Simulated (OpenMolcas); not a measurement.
# Pt⁵⁺ among point charges: CASSCF and CASPT2 levels and susceptibility

Aim: the splitting of the states of Pt⁵⁺ in the field of 3 point charges, its lowest levels with spin-orbit coupling and its magnetic susceptibility.

The numbers are computed with OpenMolcas 26.06 (state-averaged CASSCF and CASPT2, spin-orbit coupling by RASSI with atomic mean-field integrals), except any that are marked as measured or tabulated.

**1. The atom as given**

```
Species                           : Pt⁵⁺ (platinum, Z = 78, 73 electrons)
Basis                             : ANO-RCC-VDZP [7s6p4d2f], 59 functions
Scalar Hamiltonian                : DKH2, point nucleus
Inactive shells                   : 1s 2s 2p 3s 3p 3d 4s 4p 4d 4f 5s 5p
Active space                      : 5 electrons in 5 orbitals (5d)
Some configurations of this space : 5d⁵
Orbitals                          : optimised for each spin and parity, averaged over all roots
```

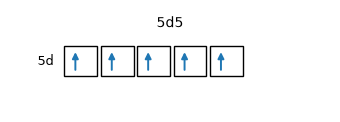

The shells outside the core, filled by Hund's rule for the drawing.

The ion sits among 3 point charges of -2.5 e arranged as a planar triangle (D3h), 1.97 Å from the ion.

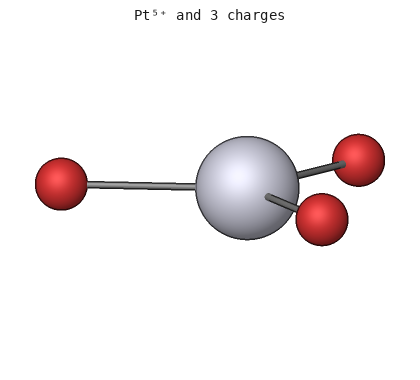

The ion and the point charges (red).

Each step is its own input file, run in one work folder so that later steps find the files of earlier ones. Labels, J, g values, rates, χT and fits are worked out afterwards by a script from the matrices that RASSI stores.

**2. GATEWAY and SEWARD: basis and integrals**

Input file a.inp:

```
&GATEWAY
Coord
1

Pt 0.0 0.0 0.0
Basis=ANO-RCC-VDZP
Group=NoSym
NoMove
AngMom=0.0 0.0 0.0
AMFI
XField
3 Angstrom 0
1.970000 0.000000 0.000000 -2.500000
-0.985000 1.706070 0.000000 -2.500000
-0.985000 -1.706070 0.000000 -2.500000
&SEWARD
```

The run is started by

```sh
$ OMP_NUM_THREADS=1 MOLCAS_MEM=1689 MOLCAS_PROJECT=a pymolcas a.inp > a.log
```

The program printed:

```text
Basis set label: PT.ANO-RCC...7S6P4D2F.

      Electronic valence basis set:
      ------------------
      Associated Effective Charge  78.000000 au
      Associated Actual Charge     78.000000 au
      Nuclear Model: Point charge

      Shell  nPrim  nBasis  Cartesian Spherical Contaminant
         s      24       7        X
         p      21       6        X
         d      15       4                 X
         f      11       2                 X
                  Relativistic Douglas-Kroll-Hess integrals:
                    - DKH order of Hamiltonian: 2
                    - DKH order of Properties : 0
                  Atomic mean-field integrals
```

**3. CASSCF: sextets, 1 root**

Input file a.inp:

```
&RASSCF
FileOrb=start.orb
Symmetry=1
Spin=6
nActEl=5 0 0
Inactive=34
Ras2=5
CIRoot=1 1 1
SDav=1
CIMx=300
Iter=120 100
PrWF=0.3
OrbListing=Nothing
MaxOrb=0
>>> COPY $Project.JobIph JOB001
```

start.orb holds the contracted functions of the basis, ordered by shell, or the orbitals of the step before.

The program printed:

```text
Wave function specifications:
      -----------------------------

      Number of closed shell electrons          68
      Number of electrons in active shells       5
      Max number of holes in RAS1 space          0
      Max nr of electrons in RAS3 space          0
      Number of inactive orbitals               34
      Number of active orbitals                  5
      Number of secondary orbitals              20
      Spin quantum number                      2.5
      State symmetry                             1
Orbital specifications:
      -----------------------

      Symmetry species                           1
                                                 a
      Frozen orbitals                            0
      Inactive orbitals                         34
      Active orbitals                            5
      RAS1 orbitals                              0
      RAS2 orbitals                              5
      RAS3 orbitals                              0
      Secondary orbitals                        20
      Deleted orbitals                           0
      Number of basis functions                 59
      Number of CSFs                             1
      Number of root(s) required                 1
      Iter CI   SX   CI       RASSCF       Energy    max ROT     max BLB   max BLB  Level Ln srch  Step   QN
          iter iter root      energy       change     param      element    value   shift minimum  type update
 Nr of preliminary CI iterations:   1
      Total energies have been shifted. Add               -18000.00 au
        1   1    8    1  -399.71571746    0.00E+00   2.29E-01*  35  48 1  5.44E-01*  0.00   0.00    SX    NO
        2   1    8    1  -400.37489361   -6.59E-01* -5.51E-02   34  47 1  1.62E-01*  0.00   0.00    SX    NO
        3   1    8    1  -400.40173117   -2.68E-02*  1.08E-02   27  56 1  3.69E-02*  0.00   0.00    SX    NO
        4   1    7    1  -400.40314561   -1.41E-03*  4.89E-03   34  47 1  1.57E-02*  0.00   0.00    SX    NO
        5   1    7    1  -400.40338615   -2.41E-04*  1.43E-03   27  56 1  6.35E-03*  0.00   0.70    QN   YES
        6   1    5    1  -400.40344307   -5.69E-05*  4.24E-05   27  56 1  9.10E-05   0.00   1.01    QN   YES
        7   1    4    1  -400.40344308   -1.36E-08*  7.86E-06   34  44 1 -1.79E-05   0.00   1.11    QN   YES
        8   1    3    1  -400.40344308   -2.44E-10   5.33E-07   34  47 1  7.41E-07   0.00   1.05    QN   YES
      Convergence after  8 iterations
        9   1    3    1  -400.40344308   -3.64E-12   5.33E-07   32  39 1  1.18E-07   0.00   1.05    QN   YES
      Natural orbitals and occupation numbers for root  1
      sym 1:   1.000000   1.000000   1.000000   1.000000   1.000000
::    RASSCF root number  1 Total energy: -18400.40344308
```

**4. CASSCF: quartets, 24 roots**

Input file a.inp:

```
&RASSCF
FileOrb=start.orb
Symmetry=1
Spin=4
nActEl=5 0 0
Inactive=34
Ras2=5
CIRoot=24 24 1
SDav=24
CIMx=300
Iter=120 100
PrWF=0.3
OrbListing=Nothing
MaxOrb=0
>>> COPY $Project.JobIph JOB002
```

The run is started by

```sh
$ OMP_NUM_THREADS=1 MOLCAS_MEM=1689 MOLCAS_PROJECT=a pymolcas a.inp > a.log
```

The program printed, shortened:

```text
[...]
      Number of active orbitals                  5
[...]
      Spin quantum number                      1.5
[...]
      Active orbitals                            5
[...]
      Number of CSFs                            24
      Number of root(s) required                24
[...]
      Convergence after  7 iterations
[...]
      Natural orbitals and occupation numbers for root  1
      sym 1:   0.133003   1.000000   1.867001   1.000000   0.999996
      Natural orbitals and occupation numbers for root  2
      sym 1:   1.000000   1.000000   1.866999   1.000000   0.133001
      Natural orbitals and occupation numbers for root  3
      sym 1:   0.579760   1.420240   1.000000   1.420240   0.579760
::    RASSCF root number  1 Total energy: -18400.30906986
::    RASSCF root number  2 Total energy: -18400.30906986
::    RASSCF root number  3 Total energy: -18400.30589487
[...]
::    RASSCF root number 21 Total energy: -18400.14038629
::    RASSCF root number 22 Total energy: -18400.14025070
::    RASSCF root number 23 Total energy: -18400.11811667
::    RASSCF root number 24 Total energy: -18400.11811667
```

**5. Reference wave functions, doublets, 75 roots**

Input file a.inp:

```
&RASSCF
FileOrb=start.orb
Symmetry=1
Spin=2
nActEl=5 0 0
Inactive=34
Ras2=5
CIRoot=75 75 1
SDav=75
CIMx=300
Iter=120 100
PrWF=0.3
OrbListing=Nothing
MaxOrb=0
>>> COPY $Project.JobIph JOB003
```

The program printed, shortened:

```text
[...]
      Number of active orbitals                  5
[...]
      Spin quantum number                      0.5
[...]
      Active orbitals                            5
[...]
      Number of CSFs                            75
      Number of root(s) required                75
[...]
      Convergence after  7 iterations
[...]
      Natural orbitals and occupation numbers for root  1
      sym 1:   0.312407   1.680076   1.680076   1.015033   0.312407
      Natural orbitals and occupation numbers for root  2
      sym 1:   0.436890   1.544352   1.559331   1.045146   0.414282
      Natural orbitals and occupation numbers for root  3
      sym 1:   0.435862   1.045146   1.544352   1.559350   0.415290
::    RASSCF root number  1 Total energy: -18400.24691542
::    RASSCF root number  2 Total energy: -18400.24176174
::    RASSCF root number  3 Total energy: -18400.24176174
[...]
::    RASSCF root number 27 Total energy: -18400.19388219
::    RASSCF root number 28 Total energy: -18400.19288100
::    RASSCF root number 29 Total energy: -18400.19278934
::    RASSCF root number 30 Total energy: -18400.18829674
```

**6. State interaction with spin-orbit coupling**

Input file a.inp:

```
&RASSI
NrOfJobIphs=3 1 24 75
1
1 2 3 4 5 6 7 8 9 10 11 12 13 14 15 16 17 18 19 20 21 22 23 24
1 2 3 4 5 6 7 8 9 10 11 12 13 14 15 16 17 18 19 20 21 22 23 24 25 26 27
28 29 30 31 32 33 34 35 36 37 38 39 40 41 42 43 44 45 46 47 48 49 50 51
52 53 54 55 56 57 58 59 60 61 62 63 64 65 66 67 68 69 70 71 72 73 74 75
IphNames
JOB001
JOB002
JOB003
EJob
SpinOrbit
DIPRint=1.0
SOCoupling=1000.0
Subsets=2
Property=9
'ANGMOM' 1 'ANGMOM' 2 'ANGMOM' 3 'MLTPL  1' 1 'MLTPL  1' 2 'MLTPL  1' 3
'AMFI' 1 'AMFI' 2 'AMFI' 3
SOProperty=3
'ANGMOM' 1 'ANGMOM' 2 'ANGMOM' 3
```

The run is started by

```sh
$ OMP_NUM_THREADS=1 MOLCAS_MEM=1689 MOLCAS_PROJECT=a pymolcas a.inp > a.log
```

The program printed, shortened:

```text
SPIN-FREE ENERGIES:
  (Shifted by EMIN (a.u.) =     -18400.4034430833)
 SF State       Relative EMIN(au)   Rel lowest level(eV)    D:o, cm**(-1)      L_eff
     1             0.0000000000        0.0000000000              0.0000         0.0
     2             0.0943732212        2.5680261727          20712.5279         3.4
     3             0.0943732222        2.5680262005          20712.5282         3.4
     4             0.0975482135        2.6544221163          21409.3582         3.8
     5             0.0977769955        2.6606475905          21459.5700         3.8
     6             0.1035005612        2.8163937471          22715.7475         2.1
     7             0.1035005612        2.8163937471          22715.7475         2.1
     8             0.1312220466        3.5707337933          28799.9103         3.7
     9             0.1312220466        3.5707337933          28799.9103         3.7
    10             0.1341684429        3.6509093207          29446.5695         4.0
[...]
Eigenvalues of complex Hamiltonian:
   -----------------------------------
  (Shifted by EMIN (a.u.) =     -18400.4034430833)
 SO State       Relative EMIN(au)   Rel lowest level(eV)    D:o, cm**(-1)     J-value
     1            -0.0308199256        0.0000000000              0.0000         2.5
     2            -0.0308199256        0.0000000000              0.0000         2.5
     3            -0.0279344649        0.0785173876            633.2854         2.1
     4            -0.0279344649        0.0785173876            633.2854         2.1
     5            -0.0246899730        0.1668045086           1345.3691         1.2
     6            -0.0246899730        0.1668045086           1345.3691         1.2
     7             0.0285772500        1.6162794872          13036.1732         2.7
     8             0.0285772500        1.6162794872          13036.1732         2.7
     9             0.0423505999        1.9910714307          16059.0741         3.0
    10             0.0423505999        1.9910714307          16059.0741         3.0
    11             0.0469925935        2.1173865117          17077.8739         2.6
[...]
```

These steps took 29 s in all on 1 thread of Arm Neoverse V1, shared host.

States without spin-orbit coupling:

| state | degeneracy | E (cm-1) | free-ion L (%) |
| --- | --- | --- | --- |
| 6A1 | 1 | 0 | S (100) |
| 4E | 2 | 20713 | G (51) |
| 4A2 | 1 | 21409 | G (77) |
| 4A1 | 1 | 21460 | G (77) |
| 4E | 2 | 22716 | D (45) |
| 4E | 2 | 28800 | G (82) |
| 4E | 2 | 29447 | G (100) |
| 4A1 | 1 | 29883 | G (98) |
| 4E | 2 | 33523 | D (57) |
| 2A1 | 1 | 34354 | I (49) |
| 4A2 | 1 | 34796 | P (100) |
| 4A1 | 1 | 35331 | D (98) |
| 2E | 2 | 35485 | I (54) |
| 2E | 2 | 36027 | I (42) |
| 2A2 | 1 | 36360 | I (52) |
| 2A1 | 1 | 36372 | I (52) |
| 2E | 2 | 37043 | I (68) |
| 2E | 2 | 38130 | F (34) |
| 2A1 | 1 | 38920 | F (80) |
| 2A2 | 1 | 38940 | F (80) |
| 2E | 2 | 39249 | G (31) |
| 2A2 | 1 | 39643 | F (70) |
| 2A1 | 1 | 39792 | D (41) |
| 2E | 2 | 41354 | I (90) |

With spin-orbit coupling:

```tsv
E (cm-1)	Degeneracy	Label	2S+1	g
0.0	2	E1/2	6	1.86 5.59 5.59
633.3	2	E3/2	6	0.00 0.00 5.69
1345	2	E1/2	6	0.00 0.00 9.66
13036	2	E1/2	4	0.19 3.30 3.30
16059	2	E3/2	4	0.00 0.00 1.60
17078	2	E1/2	4	2.21 3.20 3.20
19697	2	E1/2	4	0.08 0.08 4.80
20528	2	E3/2	4	0.00 0.00 2.24
21943	2	E1/2	4	0.08 0.08 7.82
24830	2	E1/2	4	0.90 0.90 0.91
25202	2	E1/2	4	0.03 0.03 4.32
25404	2	E3/2	4	0.00 0.00 11.19
26442	2	E1/2	4	0.00 0.00 5.36
27127	2	E3/2	4	0.00 0.00 3.63
27976	2	E1/2	4	0.03 0.03 8.65
28091	2	E1/2	4	0.45 1.29 1.29
28272	2	E3/2	4	0.00 0.00 3.59
28864	2	E1/2	4	0.93 0.93 1.58
29742	2	E1/2	4	2.04 3.11 3.11
31337	2	E3/2	4	0.00 0.00 4.71
31452	2	E1/2	4	0.00 0.00 13.42
31802	2	E1/2	4	0.00 0.00 7.78
32562	2	E1/2	4	0.03 0.03 7.35
32687	2	E1/2	4	0.01 0.01 5.15
```

The table of states holds 24 of 66 computed; the rest, higher up, is left out. Labels of spin-orbit levels are those of the rotation subgroup (D3 for D3h). Principal g values are given for doublets only; a zero marks a field direction without first-order Zeeman splitting.

Powder χT (cm³ K/mol): 2.07 at 2 K, 2.08 at 5 K, 2.10 at 10 K, 2.14 at 20 K, 2.26 at 50 K, 2.45 at 100 K, 2.64 at 150 K, 2.82 at 200 K, 2.97 at 250 K, 3.10 at 300 K.

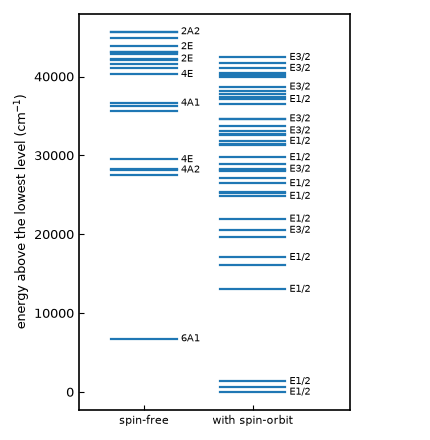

The states in the field without (left) and with (right) spin-orbit coupling.

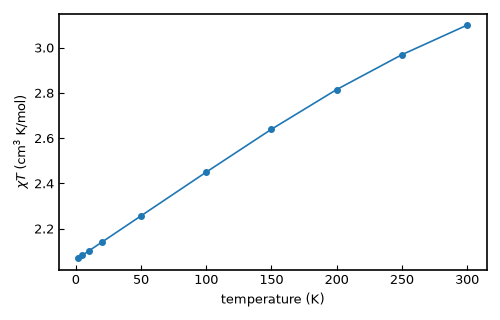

χT against temperature.

(Part 1 of 2 ends here.)
